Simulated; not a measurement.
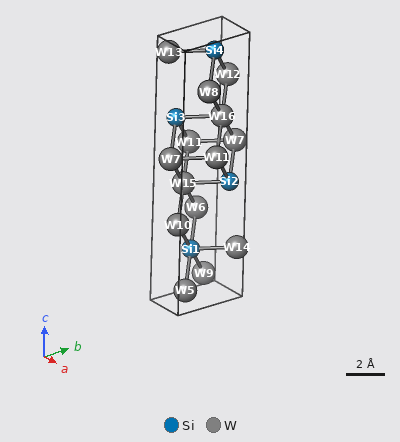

Figure 1. The structure as given in the input (ball-and-stick view of the cell of the calculation, seen slightly off an axis; atoms are numbered from 1 in the order of the input). An atom can appear more than once, as a periodic image.

Single-point calculation, with input and output: W3Si

System: W3Si (Cm, 16 atoms in the cell).
Method: DFT PBEsol, scalar-relativistic, plane waves, PAW, no spin polarisation.

The structure derives from a Materials Project entry. It belongs to a series of runs on one base structure; here: the crystal above the cut slid by 0.4 of the vector 1 a1 + 1 a2 (5.154 Å). Figures and captions count atoms from 1; the log counts them from 0 in places.

Output:
```
Engine: dft, x86_64-unknown-linux-gnu
Pseudopotentials: kind: paw
Pseudopotential: Si, paw, valence charge 4, recommended cutoff 420 eV (normal), Si.paw
Pseudopotential: W, paw, valence charge 14, recommended cutoff 420 eV (normal), W.paw
Functional definition: PBEsol
  exchange = pbesol_x
  correlation = pbesol_c
Crystal: 16 atoms, lattice volume = 273.881 Å³
Basis set: ecut = 420 eV, 5391 PW (Γ), exchange–correlation on 60×60×200 points (8 copies of the dense FFT grid, shifted against one another)
Bands: 111, of which v1, the nominal top of the filled ones, is band 92 counted from 1 (91 counted from 0)
Symmetry: 2 space group operations
Space group: Cm (ITA 8), of the structure as read, at distance tolerance 6.5e-5 Å
k-points: 138 of 484 (time reversal used)
Non-local potential: Si, projectors of the file, l = 0: 2, l = 1: 2, l = 2: 2
Non-local potential: W, projectors of the file, l = 0: 3, l = 1: 2, l = 2: 2, l = 3: 1
PAW form: soft (Blöchl's): semilocal exchange-correlation on the pseudo side does not see the compensation charge
PAW frozen core: Si, regenerated for the run's functional, and the local potential with it (the file was generated under x = pbe(κ = 0.804, μ = 0.2195149727645171), c = pbe(β = 0.06672455060314922))
PAW frozen core: W, regenerated for the run's functional, and the local potential with it (the file was generated under x = pbe(κ = 0.804, μ = 0.2195149727645171), c = pbe(β = 0.06672455060314922))
PAW one-centre angular grid: Si, 110 points (default); XC on 64 Gauss nodes
PAW one-centre angular grid: W, 590 points (default); XC on 64 Gauss nodes
Initial density: superposition of atomic densities (neutral atoms: chi_scale 0, normalization atom), corrected by the library's trained network
Initial wavefunctions: pseudopotential atomic-orbital guess
Functional: x = pbesol(κ = 0.804, μ = 0.12345679012345678), c = pbesol(β = 0.046)
SCF iter   1: F=—  HF=-125544.097731 eV  |F-HF|=—  |Δ(HF+E_count)|=         —  Δρ=5.58e-3  dr2=2.00e-1  ethr=1.77e-3  ⟨swp⟩=5.7  Hψ=58584  notcnv=0
preconditioner: auto → Kerker (q_TF=auto, 2.553 Å⁻¹)  [metal: Δε(μ)=0.003 eV  Ē_g=4.671 eV  σ=0.150 eV  W_gap=0.01  n_scr=74 (ndim 8)  ℏωp=21.0 eV  f_vac=0.000  D(μ)=17.78/eV (n_scr^D=182)]
SCF iter   2: F=—  HF=-125544.087725 eV  |F-HF|=—  |Δ(HF+E_count)|=   1.00e-2  Δρ=3.12e-3  dr2=6.95e-2  ethr=1.08e-4  ⟨swp⟩=1.0  Hψ=17664  notcnv=0
SCF iter   3: F=—  HF=-125544.083587 eV  |F-HF|=—  |Δ(HF+E_count)|=   4.14e-3  Δρ=2.77e-4  dr2=4.93e-4  ethr=3.78e-5  ⟨swp⟩=1.5  Hψ=14548  notcnv=0
SCF iter   4: F=—  HF=-125544.083549 eV  |F-HF|=—  |Δ(HF+E_count)|=   3.77e-5  Δρ=7.41e-5  dr2=3.88e-5  ethr=2.68e-7  ⟨swp⟩=2.0  Hψ=20545  notcnv=0
SCF iter   5: F=—  HF=-125544.083117 eV  |F-HF|=—  |Δ(HF+E_count)|=   4.32e-4  Δρ=2.13e-5  dr2=1.44e-6  ethr=2.11e-8  ⟨swp⟩=2.1  Hψ=18554  notcnv=0
SCF iter   6: F=—  HF=-125544.083117 eV  |F-HF|=—  |Δ(HF+E_count)|=   2.73e-7  Δρ=5.42e-6  dr2=1.65e-7  ethr=5.43e-11  ⟨swp⟩=14.5  Hψ=111391  notcnv=0
SCF iter   7: F=-125544.083117 eV  HF=-125544.083117 eV  |F-HF|=2.10e-9  |Δ(HF+E_count)|=   2.61e-8  Δρ=1.02e-6  dr2=4.10e-9  ethr=5.43e-11  ⟨swp⟩=8.0  Hψ=89486  notcnv=0
SCF 1 converged in 7 iterations: F = -125544.083117 eV  dr2 = 4.10e-9
  greatest PAW one-centre occupation: 1.000 electrons in one spin orbital (limit 2), on the W atom at site 8 (counted from 0), in its partial waves of l = 0
SCF converged after 7 iterations
Free energy (F): -125544.083117 eV
Harris-Foulkes:  -125544.083117 eV  (|F-HF|=2.10e-9)
Internal energy: -125543.882150 eV  (E = F + TS)
E sigma→0 (E₀):  -125543.982633 eV
Entropy (-TS):   -0.200967 eV (-12.560 meV/atom)
Fermi energy:    17.243927 eV
--- Per-component energies (eV) ---
  E_band       = -1633.811328
  E_kinetic    = 5560.109796
  E_local      = -10499.448910  (includes V_loc(G=0)·N_el)
  E_nonlocal   = 171.724802
  E_hartree    = 3855.499041
  E_xc         = -3389.512546
  E_vxc        = -3036.285006  (∫ρ·V_xc dr)
  E_paw        = -103234.320356  (= ΣΔE_a)
  E_vpaw       = -1540.909132  (= ΣTr[D̂ρ^β])
  E_aug_tail   = -0.000741  (compensation charges beyond the density's cutoff)
  E_ewald      = -18010.720984
  E_core_change = 2.787749  (= ΣΔE_core)
  E_smearing   = -0.200967  (= −TS)
  E_closure    = -0.000000  (closes the sum)
  Σ components = -125544.083117   (vs F -125544.083117, Δ=0.00e0)
--- Forces (eV/Å), atoms counted from 1 ---
  atom   1  Si     0.03958745     0.06304161     0.06304161
  atom   2  Si    -0.03557671    -0.02947887    -0.02947887
  atom   3  Si     0.01236307     0.04667604     0.04667604
  atom   4  Si    -0.54408094     0.47866645     0.47866645
  atom   5  W      0.62238206    -1.80610146     0.83264850
  atom   6  W     -0.00680945     0.11066138     0.04193458
  atom   7  W     -0.05847021    -0.00022697    -0.07284555
  atom   8  W      0.04887846     0.09539680    -0.12305583
  atom   9  W      0.62238206     0.83264850    -1.80610146
  atom  10  W     -0.00680945     0.04193458     0.11066138
  atom  11  W     -0.05847021    -0.07284555    -0.00022697
  atom  12  W      0.04887846    -0.12305583     0.09539680
  atom  13  W     -0.81048863     1.03088191     1.03088191
  atom  14  W     -0.00120758    -0.69435168    -0.69435168
  atom  15  W      0.05434490    -0.00928101    -0.00928101
  atom  16  W      0.07309536     0.03543402     0.03543402
  max |Σ_I F_I| component: 1.35e-6 eV/Å
--- Stress (GPa, compression-positive) ---
        1.140865       0.823694       0.823694
        0.823694      -1.996549      -0.744042
        0.823694      -0.744042      -1.996549
  P = ⅓ Tr σ = -0.9507 GPa (-9.507 kbar)
--- Band table (eV; the first three rows and the last of 138) ---
  k-point 0: bands = ["-56.6222", "-56.6021", "-56.5946", "-56.5627", "-56.4920", "-56.4619", "-56.4488", "-56.4475", "-56.4409", "-56.4349", "-56.4320", "-56.4201", "-21.5146", "-21.5124", "-21.5094", "-21.5058", "-21.4580", "-21.4564", "-21.3689", "-21.3480", "-21.2059", "-21.1961", "-21.0252", "-20.9866", "-20.9599", "-20.8969", "-20.8925", "-20.8817", "-20.8811", "-20.8782", "-20.8741", "-20.8718", "-20.8601", "-20.8329", "-20.7950", "-20.7742", "-20.5509", "-20.5357", "-20.3889", "-20.3766", "-20.1725", "-20.1554", "-20.0577", "-20.0573", "-20.0266", "-20.0244", "-20.0184", "-20.0009", "6.6782", "7.4524", "7.4800", "8.7831", "10.8136", "11.9455", "12.0726", "12.3393", "12.3908", "12.4242", "12.5209", "12.5300", "12.5453", "12.5925", "12.8472", "13.1479", "13.2535", "13.3922", "13.3952", "13.4635", "13.5424", "13.5754", "13.6474", "13.9605", "14.0425", "14.1060", "14.1778", "14.5361", "14.9859", "15.4241", "15.5371", "15.8562", "16.0708", "16.2856", "16.4285", "16.5266", "16.7913", "16.8514", "16.8792", "16.8983", "16.9199", "16.9803", "17.0028", "17.2866", "17.9040", "18.0396", "18.0926", "18.2526", "18.4023", "18.6557", "18.6812", "18.8673", "18.9689", "19.1030", "19.1190", "19.2249", "19.2854", "19.3549", "19.4703", "19.5241", "19.5764", "19.7894", "20.1321"]
  k-point 1: bands = ["-56.6210", "-56.6078", "-56.5875", "-56.5659", "-56.4894", "-56.4660", "-56.4488", "-56.4451", "-56.4409", "-56.4349", "-56.4320", "-56.4205", "-21.5147", "-21.5121", "-21.5098", "-21.5057", "-21.4611", "-21.4570", "-21.3620", "-21.3477", "-21.2074", "-21.1880", "-21.0446", "-21.0147", "-20.9466", "-20.8916", "-20.8865", "-20.8815", "-20.8807", "-20.8782", "-20.8741", "-20.8712", "-20.8604", "-20.8335", "-20.7654", "-20.7540", "-20.5852", "-20.5757", "-20.3646", "-20.3468", "-20.1818", "-20.1694", "-20.0559", "-20.0529", "-20.0266", "-20.0246", "-20.0184", "-20.0006", "6.7307", "7.1351", "7.8562", "8.6277", "10.9683", "11.6931", "12.1913", "12.3599", "12.3877", "12.4265", "12.4511", "12.5179", "12.5606", "12.7780", "12.7948", "13.0393", "13.3003", "13.3768", "13.3977", "13.4406", "13.5642", "13.5679", "13.6588", "13.7938", "13.8782", "14.2178", "14.5075", "14.8039", "14.9668", "14.9948", "15.7887", "15.8756", "15.9679", "16.0740", "16.3059", "16.3212", "16.5688", "16.9002", "16.9178", "16.9717", "16.9937", "17.1325", "17.4100", "17.5575", "17.7799", "17.8041", "18.2158", "18.3350", "18.4254", "18.5678", "18.6631", "18.7526", "19.0418", "19.0608", "19.1459", "19.1593", "19.3074", "19.3435", "19.3578", "19.5246", "19.6163", "19.8503", "20.0307"]
  k-point 2: bands = ["-56.6190", "-56.6122", "-56.5807", "-56.5710", "-56.4860", "-56.4704", "-56.4488", "-56.4431", "-56.4409", "-56.4349", "-56.4320", "-56.4208", "-21.5149", "-21.5117", "-21.5103", "-21.5056", "-21.4639", "-21.4576", "-21.3551", "-21.3475", "-21.2091", "-21.1783", "-21.0592", "-21.0386", "-20.9385", "-20.8906", "-20.8818", "-20.8815", "-20.8804", "-20.8782", "-20.8741", "-20.8703", "-20.8607", "-20.8340", "-20.7249", "-20.7238", "-20.6241", "-20.6226", "-20.3429", "-20.3196", "-20.1923", "-20.1855", "-20.0542", "-20.0492", "-20.0265", "-20.0247", "-20.0183", "-20.0003", "6.8814", "6.8897", "8.2361", "8.3023", "11.2975", "11.3364", "12.2324", "12.3832", "12.3868", "12.3908", "12.4613", "12.5295", "12.5955", "12.7039", "13.0004", "13.0019", "13.1306", "13.3761", "13.3839", "13.4866", "13.5185", "13.5420", "13.6757", "13.6832", "14.0128", "14.2557", "14.5289", "14.9596", "15.0701", "15.2592", "15.3602", "15.5053", "15.8467", "16.1605", "16.2265", "16.4853", "16.8268", "16.8894", "16.9028", "16.9154", "16.9259", "16.9865", "17.6273", "17.7910", "17.8820", "18.0117", "18.1063", "18.1439", "18.3059", "18.4761", "18.7653", "18.9581", "18.9662", "19.0763", "19.0806", "19.2138", "19.3116", "19.3332", "19.3612", "19.4242", "19.5226", "19.5549", "19.8757"]
  k-point 137: bands = ["-56.5735", "-56.5657", "-56.5607", "-56.5572", "-56.5537", "-56.5356", "-56.5196", "-56.4780", "-56.4410", "-56.4037", "-56.3952", "-56.3754", "-21.5474", "-21.5354", "-21.5290", "-21.5157", "-21.5000", "-21.4932", "-21.4208", "-21.4128", "-21.1982", "-21.1957", "-21.0744", "-21.0533", "-20.9046", "-20.8703", "-20.8667", "-20.8568", "-20.8522", "-20.8467", "-20.8391", "-20.8313", "-20.8279", "-20.8079", "-20.7441", "-20.7262", "-20.5844", "-20.5702", "-20.3736", "-20.3679", "-20.1822", "-20.1715", "-20.0655", "-20.0598", "-20.0286", "-20.0274", "-20.0228", "-20.0016", "8.2555", "8.4953", "8.5141", "8.7335", "11.0570", "11.0960", "12.1360", "12.1720", "12.5689", "12.6459", "12.9567", "12.9970", "13.0868", "13.1459", "13.2830", "13.5881", "13.6308", "13.7751", "13.8464", "13.9215", "13.9938", "14.0710", "14.1306", "14.1542", "14.2307", "14.3180", "14.3782", "14.4612", "14.5059", "14.6509", "14.7841", "14.9435", "15.1059", "15.1787", "15.3383", "15.4686", "15.5528", "15.7055", "15.9783", "16.4979", "16.5951", "16.8525", "17.1319", "17.2123", "17.4044", "17.4591", "17.6928", "17.7427", "17.8369", "17.9498", "18.1943", "18.4063", "18.4706", "18.6267", "18.6791", "18.7278", "18.9475", "19.0487", "19.2594", "19.2866", "19.3250", "19.4569", "19.6760"]
```

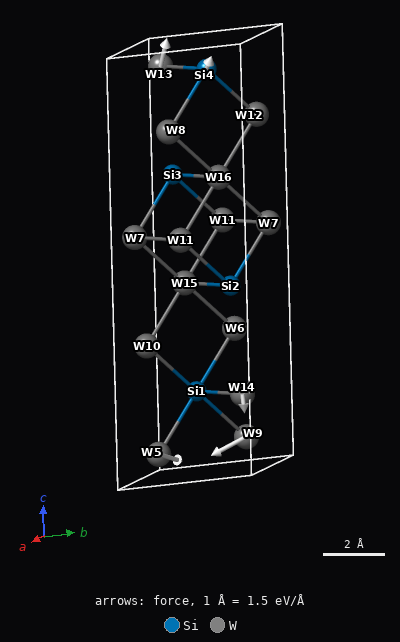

Figure 2. Forces on the atoms as white arrows (ball-and-stick view of the cell of the calculation, seen slightly off an axis; atoms are numbered from 1 in the order of the input); the smallest are left out. The largest act on W5, W9 (2.08 eV/Å); W13 (1.67 eV/Å); W14 (0.98 eV/Å); Si4 (0.87 eV/Å). The geometry is not a stationary point of this energy.

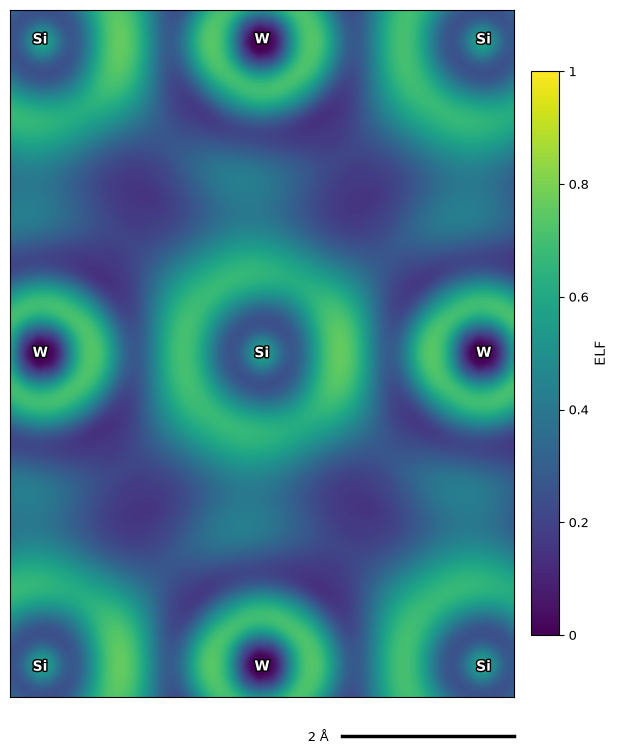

Figure 3. ELF on the (001) plane of the conventional cell. Atoms in the plane: Si and W. Si–W (2.58 Å): the ELF is about 0.40 at the midpoint. The strong features right at W lie inside the PAW spheres (semicore, d or f shells) and say nothing about bonding. In a PAW calculation such maps are meaningful between the atoms, not at the nuclei.

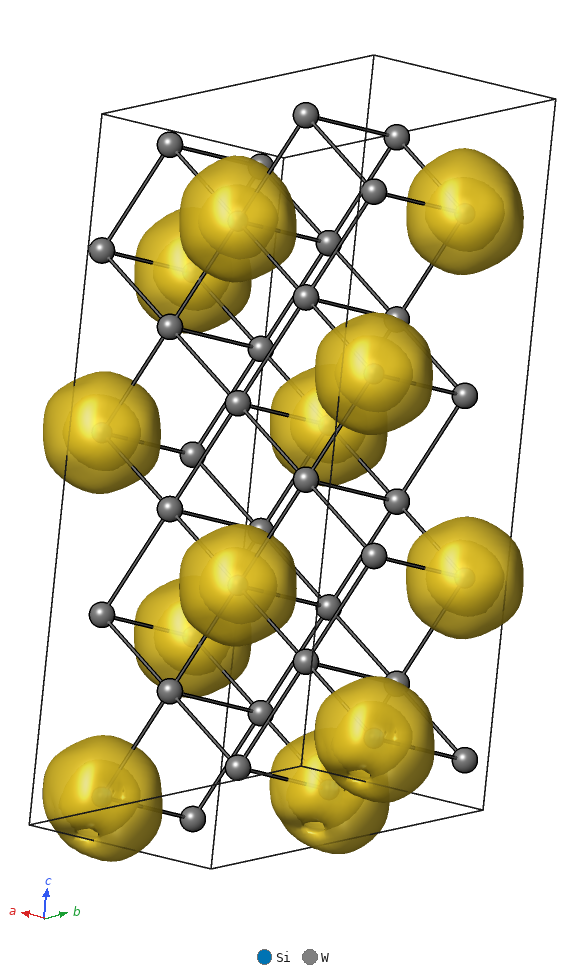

Figure 4. Isosurface of the ELF at 0.6 (yellow), seen at an oblique angle. Core shells and regions of very low density are left out. Sticks mark near contacts. The outline is the cell set on symmetry axes. Profiles from the grid: W–W (2.58 Å): the ELF is about 0.40 at the midpoint (no localised pair between them). Si–W (2.58 Å): the ELF is about 0.45 at the midpoint.

The run was set up as follows.

Input:
```yaml
crystal:
  lattice:
    - [-2.5771952866, 2.5771952866, -2.5771952866]
    - [-2.5771952866, -2.5771952866, 2.5771952866]
    - [-2.0617562293, 10.3087811466, 10.3087811466]
  atoms:
    - { symbol: Si, position: [0.425, 0.425, 0.1875] }
    - { symbol: Si, position: [-0.175, -0.175, 0.4375] }
    - { symbol: Si, position: [0.225, 0.225, 0.6875] }
    - { symbol: Si, position: [-0.375, -0.375, 0.9375] }
    - { symbol: W, position: [0.725, 0.225, 0.0625] }
    - { symbol: W, position: [0.125, 0.625, 0.3125] }
    - { symbol: W, position: [0.525, 0.025, 0.5625] }
    - { symbol: W, position: [-0.075, 0.425, 0.8125] }
    - { symbol: W, position: [0.225, 0.725, 0.0625] }
    - { symbol: W, position: [0.625, 0.125, 0.3125] }
    - { symbol: W, position: [0.025, 0.525, 0.5625] }
    - { symbol: W, position: [0.425, -0.075, 0.8125] }
    - { symbol: W, position: [0.125, 0.125, 0.9375] }
    - { symbol: W, position: [-0.075, -0.075, 0.1875] }
    - { symbol: W, position: [0.325, 0.325, 0.4375] }
    - { symbol: W, position: [-0.275, -0.275, 0.6875] }
basis:
  ecutwfc: 420
kpoints:
  mp_grid: { grid: [11, 11, 4] }
hamiltonian:
  xc: pbesol
scf:
  occupations: { method: gaussian, width: 0.15 }
output:
  forces: true
  stress: true
  eigenvalues: true
  write_density: true
  write_potential: true
  elf: true
  volumetric_format: npy
```

Command:
```bash
dft run input.yaml --threads 2 --pin off --max-ram 5120MiB --backend cpu --events-out ev --progress --plain --runs-dir out
```

Results in brief:

```json
{"quantity": "outcome", "value": "converged"}
{"quantity": "space group (tolerance 0.01 Å)", "value": "Cm (8)"}
{"quantity": "electrons treated", "value": "184"}
{"quantity": "free energy", "value": "−125544.0831 eV"}
{"quantity": "Fermi energy", "value": "17.244 eV"}
{"quantity": "gap on the k-point mesh", "value": "none (metallic)"}
{"quantity": "pressure", "value": "−0.95 GPa"}
{"quantity": "largest force (length of the vector)", "value": "2.084 eV/Å"}
{"quantity": "hardware", "value": "2 threads of Intel Xeon @ 2.50GHz (Skylake/Cascade Lake), 32 GiB of memory available, shared host"}
{"quantity": "wall time", "value": "4.3 min (CPU time 8.6 min)"}
{"quantity": "peak memory", "value": "2.7 GiB"}
```

Notes:

Spin–orbit coupling is left out, which matters for W.
